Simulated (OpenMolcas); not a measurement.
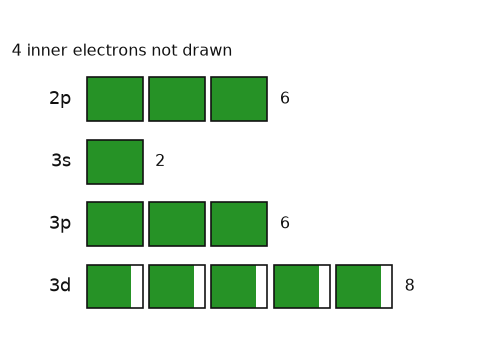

**Figure 1.** The outer shells of the leading configuration of the lowest level: a box for each of the 2l + 1 orbitals, shaded by the share of the shell that is filled, with the electron count at the right.

Multiconfigurational calculation for Cu³⁺

Cu³⁺, among 5 point charges of −1.5 e at 2.01 Å, square pyramid (C4v), axial distortion 1.18, whose field is part of the energies. Computed at this level: state-averaged CASSCF, active space 8 electrons in the shell 3d, basis ANO-RCC-VDZP, DKH2 scalar Hamiltonian, spin-orbit coupling by RASSI with atomic mean-field integrals (OpenMolcas).

## Input file
```
&GATEWAY
Coord
1

Cu 0.0 0.0 0.0
Basis=ANO-RCC-VDZP
Group=NoSym
NoMove
AngMom=0.0 0.0 0.0
AMFI
XField
5 Angstrom 0
2.010000 0.000000 0.000000 -1.500000
0.000000 2.010000 0.000000 -1.500000
-2.010000 0.000000 0.000000 -1.500000
0.000000 -2.010000 0.000000 -1.500000
0.000000 0.000000 2.371800 -1.500000
&SEWARD
&RASSCF
FileOrb=start.orb
Symmetry=1
Spin=3
nActEl=8 0 0
Inactive=9
Ras2=5
CIRoot=10 10 1
SDav=10
CIMx=300
Iter=120 100
PrWF=0.3
OrbListing=Nothing
MaxOrb=0
>>> COPY $Project.JobIph JOB001
&RASSCF
FileOrb=start.orb
Symmetry=1
Spin=1
nActEl=8 0 0
Inactive=9
Ras2=5
CIRoot=15 15 1
SDav=15
CIMx=300
Iter=120 100
PrWF=0.3
OrbListing=Nothing
MaxOrb=0
>>> COPY $Project.JobIph JOB002
&RASSI
NrOfJobIphs=2 10 15
1 2 3 4 5 6 7 8 9 10
1 2 3 4 5 6 7 8 9 10 11 12 13 14 15
IphNames
JOB001
JOB002
EJob
SpinOrbit
DIPRint=1.0
SOCoupling=1000.0
Subsets=2
Property=9
'ANGMOM' 1 'ANGMOM' 2 'ANGMOM' 3 'MLTPL  1' 1 'MLTPL  1' 2 'MLTPL  1' 3
'AMFI' 1 'AMFI' 2 'AMFI' 3
SOProperty=3
'ANGMOM' 1 'ANGMOM' 2 'ANGMOM' 3
```

The file start.orb holds starting orbitals from an earlier step. A driver script formed the levels outside the program, from RASSI's spin-orbit matrix and the active-space energies, averaged over the components of each term or state.

Hardware: 1 thread of Arm Neoverse V2, 24 GiB of memory available, shared host.

Run as:
```bash
OMP_NUM_THREADS=1 MOLCAS_MEM=1689 MOLCAS_PROJECT=a pymolcas a.inp > a.log  # once for each step of the input, in one work folder
```

## The program's output (extracts)
```
--- SEWARD ---
Basis set label: CU.ANO-RCC...5S4P2D1F.

      Electronic valence basis set:
      ------------------
      Associated Effective Charge  29.000000 au
      Associated Actual Charge     29.000000 au
      Nuclear Model: Point charge

      Shell  nPrim  nBasis  Cartesian Spherical Contaminant
         s      21       5        X
         p      15       4        X
         d      10       2                 X
         f       6       1                 X
                  Relativistic Douglas-Kroll-Hess integrals:
                    - DKH order of Hamiltonian: 2
                    - DKH order of Properties : 0
                  Atomic mean-field integrals
--- RASSCF ---
Wave function specifications:
      -----------------------------

      Number of closed shell electrons          18
      Number of electrons in active shells       8
      Max number of holes in RAS1 space          0
      Max nr of electrons in RAS3 space          0
      Number of inactive orbitals                9
      Number of active orbitals                  5
      Number of secondary orbitals              20
      Spin quantum number                      1.0
      State symmetry                             1
Orbital specifications:
      -----------------------

      Symmetry species                           1
                                                 a
      Frozen orbitals                            0
      Inactive orbitals                          9
      Active orbitals                            5
      RAS1 orbitals                              0
      RAS2 orbitals                              5
      RAS3 orbitals                              0
      Secondary orbitals                        20
      Deleted orbitals                           0
      Number of basis functions                 34
      Number of CSFs                            10
      Number of root(s) required                10
      Iter CI   SX   CI       RASSCF       Energy    max ROT     max BLB   max BLB  Level Ln srch  Step   QN
          iter iter root      energy       change     param      element    value   shift minimum  type update
 Nr of preliminary CI iterations:   1
      Total energies have been shifted. Add                -1000.00 au
        1   1    7    0  -656.21101471    0.00E+00  -1.53E-01*  14  27 1  7.93E-01*  0.00   0.00    SX    NO
        2   1    8    0  -656.52203603   -3.11E-01*  8.13E-02    9  22 1  4.87E-01*  0.00   0.00    SX    NO
        3   1    7    0  -656.56788566   -4.58E-02* -6.60E-02    8  21 1 -2.88E-01*  0.00   0.00    SX    NO
        4   1    8    0  -656.59484448   -2.70E-02* -5.19E-02    9  22 1  2.34E-01*  0.00   0.00    SX    NO
        5   1    7    0  -656.60600231   -1.12E-02* -2.11E-02    8  21 1 -1.87E-01*  0.00   0.55    LS   YES
        6   1    7    0  -656.63091825   -2.49E-02* -2.68E-03   14  27 1  1.78E-02*  0.00   1.11    QN   YES
        7   1    5    0  -656.63116795   -2.50E-04* -1.17E-04    9  22 1  1.26E-03*  0.00   0.96    QN   YES
        8   1    4    0  -656.63116849   -5.34E-07* -2.08E-05    9  22 1  1.07E-04*  0.00   1.05    QN   YES
        9   1    3    0  -656.63116849   -5.37E-09  -4.10E-06   14  27 1  8.67E-06   0.00   1.10    QN   YES
      Convergence after  9 iterations
       10   1    3    0  -656.63116849   -9.73E-11  -4.10E-06    7  20 1 -1.45E-06   0.00   1.10    QN   YES
      Natural orbitals and occupation numbers for root  1
      sym 1:   2.000000   2.000000   1.000000   2.000000   1.000000
      Natural orbitals and occupation numbers for root  2
      sym 1:   1.794096   2.000000   1.205904   1.205904   1.794096
      Natural orbitals and occupation numbers for root  3
      sym 1:   1.794096   1.205904   2.000000   1.794096   1.205904
::    RASSCF root number  1 Total energy:  -1656.66844298
::    RASSCF root number  2 Total energy:  -1656.66795884
::    RASSCF root number  3 Total energy:  -1656.66795884
::    RASSCF root number  4 Total energy:  -1656.65941672
::    RASSCF root number  5 Total energy:  -1656.65722423
::    RASSCF root number  6 Total energy:  -1656.65677408
::    RASSCF root number  7 Total energy:  -1656.65677408
::    RASSCF root number  8 Total energy:  -1656.57467721
::    RASSCF root number  9 Total energy:  -1656.55122896
::    RASSCF root number 10 Total energy:  -1656.55122896
--- RASSCF ---
Wave function specifications:
      -----------------------------

      Number of closed shell electrons          18
      Number of electrons in active shells       8
      Max number of holes in RAS1 space          0
      Max nr of electrons in RAS3 space          0
      Number of inactive orbitals                9
      Number of active orbitals                  5
      Number of secondary orbitals              20
      Spin quantum number                      0.0
      State symmetry                             1
Orbital specifications:
      -----------------------

      Symmetry species                           1
                                                 a
      Frozen orbitals                            0
      Inactive orbitals                          9
      Active orbitals                            5
      RAS1 orbitals                              0
      RAS2 orbitals                              5
      RAS3 orbitals                              0
      Secondary orbitals                        20
      Deleted orbitals                           0
      Number of basis functions                 34
      Number of CSFs                            15
      Number of root(s) required                15
      Iter CI   SX   CI       RASSCF       Energy    max ROT     max BLB   max BLB  Level Ln srch  Step   QN
          iter iter root      energy       change     param      element    value   shift minimum  type update
 Nr of preliminary CI iterations:   1
      Total energies have been shifted. Add                -1000.00 au
        1   1    6    0  -656.53452625    0.00E+00   3.20E-03   10  23 1 -1.23E-02*  0.00   0.00    SX    NO
        2   1    6    0  -656.53460476   -7.85E-05* -2.07E-03    8  21 1 -1.11E-02*  0.00   0.00    SX    NO
        3   1    6    0  -656.53462388   -1.91E-05* -1.85E-03    8  21 1  7.86E-03*  0.00   0.00    SX    NO
        4   1    6    0  -656.53463674   -1.29E-05* -1.56E-03    8  21 1 -6.92E-03*  0.00   0.00    SX    NO
        5   1    6    0  -656.53464614   -9.41E-06* -7.17E-04    8  21 1  5.86E-03*  0.00   0.54    LS   YES
        6   1    4    0  -656.53467080   -2.47E-05*  3.70E-06   10  23 1 -2.22E-05   0.00   1.00    QN   YES
        7   1    3    0  -656.53467080   -4.68E-10   5.64E-07    9  20 1 -2.56E-06   0.00   1.06    QN   YES
      Convergence after  7 iterations
        8   1    3    0  -656.53467080   -2.27E-12   5.64E-07    9  20 1 -3.70E-07   0.00   1.06    QN   YES
      Natural orbitals and occupation numbers for root  1
      sym 1:   1.632586   1.855701   1.649730   1.006282   1.855701
      Natural orbitals and occupation numbers for root  2
      sym 1:   1.616091   1.383909   2.000000   1.616091   1.383909
      Natural orbitals and occupation numbers for root  3
      sym 1:   1.616091   2.000000   1.383909   1.383909   1.616091
::    RASSCF root number  1 Total energy:  -1656.58893222
::    RASSCF root number  2 Total energy:  -1656.58177145
::    RASSCF root number  3 Total energy:  -1656.58177145
::    RASSCF root number  4 Total energy:  -1656.57714273
::    RASSCF root number  5 Total energy:  -1656.57117408
::    RASSCF root number  6 Total energy:  -1656.55642266
::    RASSCF root number  7 Total energy:  -1656.55517166
::    RASSCF root number  8 Total energy:  -1656.53645195
::    RASSCF root number  9 Total energy:  -1656.53645195
::    RASSCF root number 10 Total energy:  -1656.52397728
::    RASSCF root number 11 Total energy:  -1656.52185261
::    RASSCF root number 12 Total energy:  -1656.51678416
::    RASSCF root number 13 Total energy:  -1656.51678416
::    RASSCF root number 14 Total energy:  -1656.51498567
::    RASSCF root number 15 Total energy:  -1656.34038798
--- RASSI ---
SPIN-FREE ENERGIES:
  (Shifted by EMIN (a.u.) =      -1656.6684429767)

 SF State       Relative EMIN(au)   Rel lowest level(eV)    D:o, cm**(-1)      L_eff

     1             0.0000000000        0.0000000000              0.0000         3.0
     2             0.0004841334        0.0131739422            106.2550         3.0
     3             0.0004841334        0.0131739422            106.2550         3.0
     4             0.0090262550        0.2456169113           1981.0340         3.0
     5             0.0112187482        0.3052776903           2462.2306         2.9
     6             0.0116688929        0.3175267509           2561.0260         3.0
     7             0.0116688929        0.3175267509           2561.0260         3.0
    11             0.0795107586        2.1635979626          17450.5944         2.1
    12             0.0866715298        2.3584524748          19022.2021         2.1
    13             0.0866715298        2.3584524748          19022.2021         2.1
    14             0.0913002465        2.4844062712          20038.0879         2.1
     8             0.0937657692        2.5514965610          20579.2076         1.1
    15             0.0972688972        2.6468215309          21348.0554         2.0
    16             0.1120203140        3.0482280322          24585.6171         4.0
    17             0.1132713119        3.0822694181          24860.1794         3.9
     9             0.1172140157        3.1895558534          25725.5029         1.0
    10             0.1172140157        3.1895558534          25725.5029         1.0
    18             0.1319910225        3.5916586950          28968.6810         4.0
    19             0.1319910225        3.5916586950          28968.6810         4.0
    20             0.1444656918        3.9311117400          31706.5545         3.9
    21             0.1465903701        3.9889271809          32172.8674         4.0
    22             0.1516588152        4.1268465992          33285.2626         4.0
    23             0.1516588152        4.1268465992          33285.2626         4.0
    24             0.1534573067        4.1757860453          33679.9858         4.0
    25             0.3280550003        8.9268313235          71999.7503         0.0
     Dipole printing threshold changed to   1.00000000E+00

++ Dipole transition strengths (spin-free states):
   -----------------------------------------------
     for osc. strength at least  1.00000000E+00

  ( Max oscillator strength is only    1.6834127643771213E-006 )
--
Eigenvalues of complex Hamiltonian:
   -----------------------------------
  (Shifted by EMIN (a.u.) =      -1656.6684429767)

 SO State       Relative EMIN(au)   Rel lowest level(eV)    D:o, cm**(-1)     J-value

     1            -0.0057005722        0.0000000000              0.0000         1.8
     2            -0.0055270780        0.0047210185             38.0776         1.6
     3            -0.0049175975        0.0213058292            171.8431         3.0
     4            -0.0049175975        0.0213058292            171.8431         3.0
     5            -0.0043139941        0.0377307143            304.3187         3.4
     6             0.0028782429        0.2334414533           1882.8323         2.2
     7             0.0028782429        0.2334414533           1882.8323         2.2
     8             0.0034768431        0.2497301921           2014.2098         3.3
     9             0.0048434976        0.2869187569           2314.1558         3.3
    10             0.0048434976        0.2869187569           2314.1558         3.3
    11             0.0049370577        0.2894646559           2334.6899         3.9
    12             0.0050148410        0.2915812489           2351.7614         2.4
    13             0.0082362853        0.3792412137           3058.7867         1.2
    14             0.0110699465        0.4563490620           3680.7034         2.7
    15             0.0110699465        0.4563490619           3680.7034         2.7
    16             0.0119402545        0.4800313496           3871.7139         2.4
    17             0.0132106572        0.5146007695           4150.5351         2.9
    18             0.0162969123        0.5985820481           4827.8898         1.4
    19             0.0176239328        0.6346921147           5119.1371         1.9
    20             0.0176239328        0.6346921147           5119.1371         1.9
    21             0.0186760065        0.6633204981           5350.0406         2.0
    22             0.0786320973        2.2948088424          18508.8815         2.0
    23             0.0841759968        2.4456660352          19725.6269         1.8
    24             0.0841759968        2.4456660352          19725.6269         1.8
    25             0.0903828939        2.6145643078          21087.8833         1.2
    26             0.0947792304        2.7341947184          22052.7676         1.8
    27             0.0956624825        2.7582292322          22246.6191         1.1
    28             0.0962738920        2.7748665327          22380.8079         1.5
    29             0.0962738920        2.7748665327          22380.8079         1.5
    30             0.1121790067        3.2076667538          25871.5771         1.6
    31             0.1134097133        3.2411559855          26141.6860         1.6
    32             0.1164495265        3.3238735163          26808.8479         1.1
    33             0.1170855197        3.3411797719          26948.4323         1.1
    34             0.1177958077        3.3605076931          27104.3225         1.3
    35             0.1177958077        3.3605076931          27104.3225         1.3
    36             0.1193827980        3.4036919010          27452.6266         1.0
    37             0.1195945143        3.4094529952          27499.0929         0.9
    38             0.1321449422        3.7509675351          30253.5935         2.8
    39             0.1321449422        3.7509675351          30253.5935         2.8
    40             0.1446801905        4.0920690198          33004.7625         3.4
    41             0.1467577334        4.1486018404          33460.7304         3.5
Weights of the five most important spin-orbit-free states for each spin-orbit state.

 SO State  Total energy (au)           Spin-free states, spin, and weights
 -------------------------------------------------------------------------------------------------------
    1        -0.005701       2 1.0  0.4868    3 1.0  0.4868    5 1.0  0.0110    6 1.0  0.0070    7 1.0  0.0070
    2        -0.005527       2 1.0  0.4863    3 1.0  0.4863    7 1.0  0.0131    6 1.0  0.0131   16 0.0  0.0013
    3        -0.004918       1 1.0  0.5466    3 1.0  0.3612    4 1.0  0.0745    5 1.0  0.0080    2 1.0  0.0056
    4        -0.004918       1 1.0  0.5466    2 1.0  0.3612    4 1.0  0.0745    5 1.0  0.0080    3 1.0  0.0056
    5        -0.004314       1 1.0  0.6740    3 1.0  0.1246    2 1.0  0.1246    7 1.0  0.0381    6 1.0  0.0381
    6         0.002878       3 1.0  0.5041    1 1.0  0.2546    4 1.0  0.1188    5 1.0  0.0774    7 1.0  0.0395
    7         0.002878       2 1.0  0.5041    1 1.0  0.2546    4 1.0  0.1188    5 1.0  0.0774    6 1.0  0.0395
    8         0.003477       4 1.0  0.3418    6 1.0  0.2224    7 1.0  0.2224    3 1.0  0.1057    2 1.0  0.1057
    9         0.004843       7 1.0  0.4080    4 1.0  0.1784    5 1.0  0.1726    1 1.0  0.1050    3 1.0  0.0963
   10         0.004843       6 1.0  0.4080    4 1.0  0.1784    5 1.0  0.1726    1 1.0  0.1050    2 1.0  0.0963
   11         0.004937       5 1.0  0.5627    6 1.0  0.2180    7 1.0  0.2180   24 0.0  0.0007   11 0.0  0.0005
   12         0.005015       3 1.0  0.3546    2 1.0  0.3546    4 1.0  0.2748    7 1.0  0.0075    6 1.0  0.0075
```

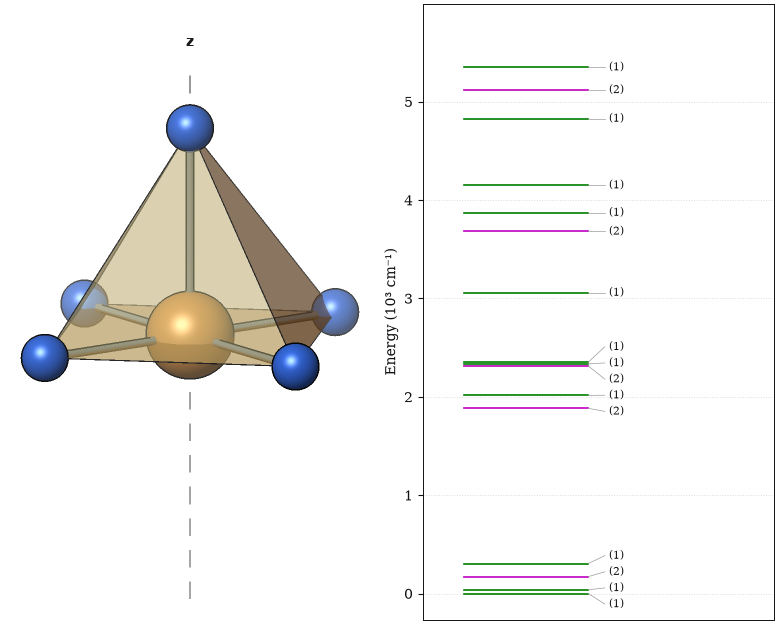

**Figure 2.** Cu³⁺ (3d⁸) among 5 point charges of −1.5 e at 2.01 Å, arranged as: square pyramid (C4v), axial distortion 1.18, with its levels. Labels give the representation in O, Td, D4 or D3 as the site allows (double group for half-integer spin) where it could be assigned and, in brackets, the degeneracy; spin-free states, where drawn, share the zero of the spin-orbit levels. The ground level is non-degenerate, 100 % from states of spin multiplicity 3. The next level lies at 38 cm⁻¹.

## Results in brief

```tsv
quantity	value
outcome	converged
energy of the lowest spin-free term	−1656.66844 hartree
energy of the lowest spin-orbit level	−1656.67414 hartree
largest spread among components of a term	0.0 cm⁻¹
wall time	4.4 s
```

## Remarks

Without dynamic correlation the splittings between terms come out too large, often by 20 to 50 %. Caveats: point charges lack covalency, field too small at true ligand charges.
